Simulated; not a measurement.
# Relaxation around Pb on the Ga site in Ga₂O₃

Pb on the Ga site in Ga₂O₃, a crystal with space group C2/m: neutral, in a supercell of 120 atoms whose total spin moment was set to 1 μB. The atoms were relaxed with r²SCAN.

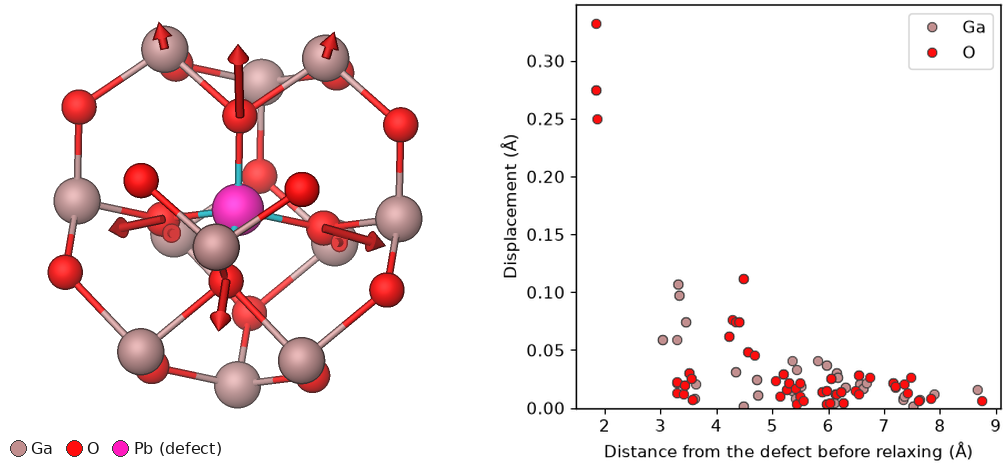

Left: the surroundings of the defect before relaxing, with arrows 5 times as long as the displacements. Right: how far each other atom moves.

The nearest neighbours of the Pb atom are four O. Their distance from it grows from 1.84 to 2.12 Å on average. The largest displacement of another atom is 0.33 Å; beyond 4.6 Å, half the shortest distance between a defect and its periodic image, no atom moves by more than 0.05 Å.

Run time: 19 s on 1 × NVIDIA GB200 (shared by up to 2 runs) with 32 threads of Arm Neoverse V2, shared host (relaxation of atoms, r2SCAN, spin-polarised, Ga47PbO72, 120 atoms, k-mesh 1×1×1, cutoff 500 eV).
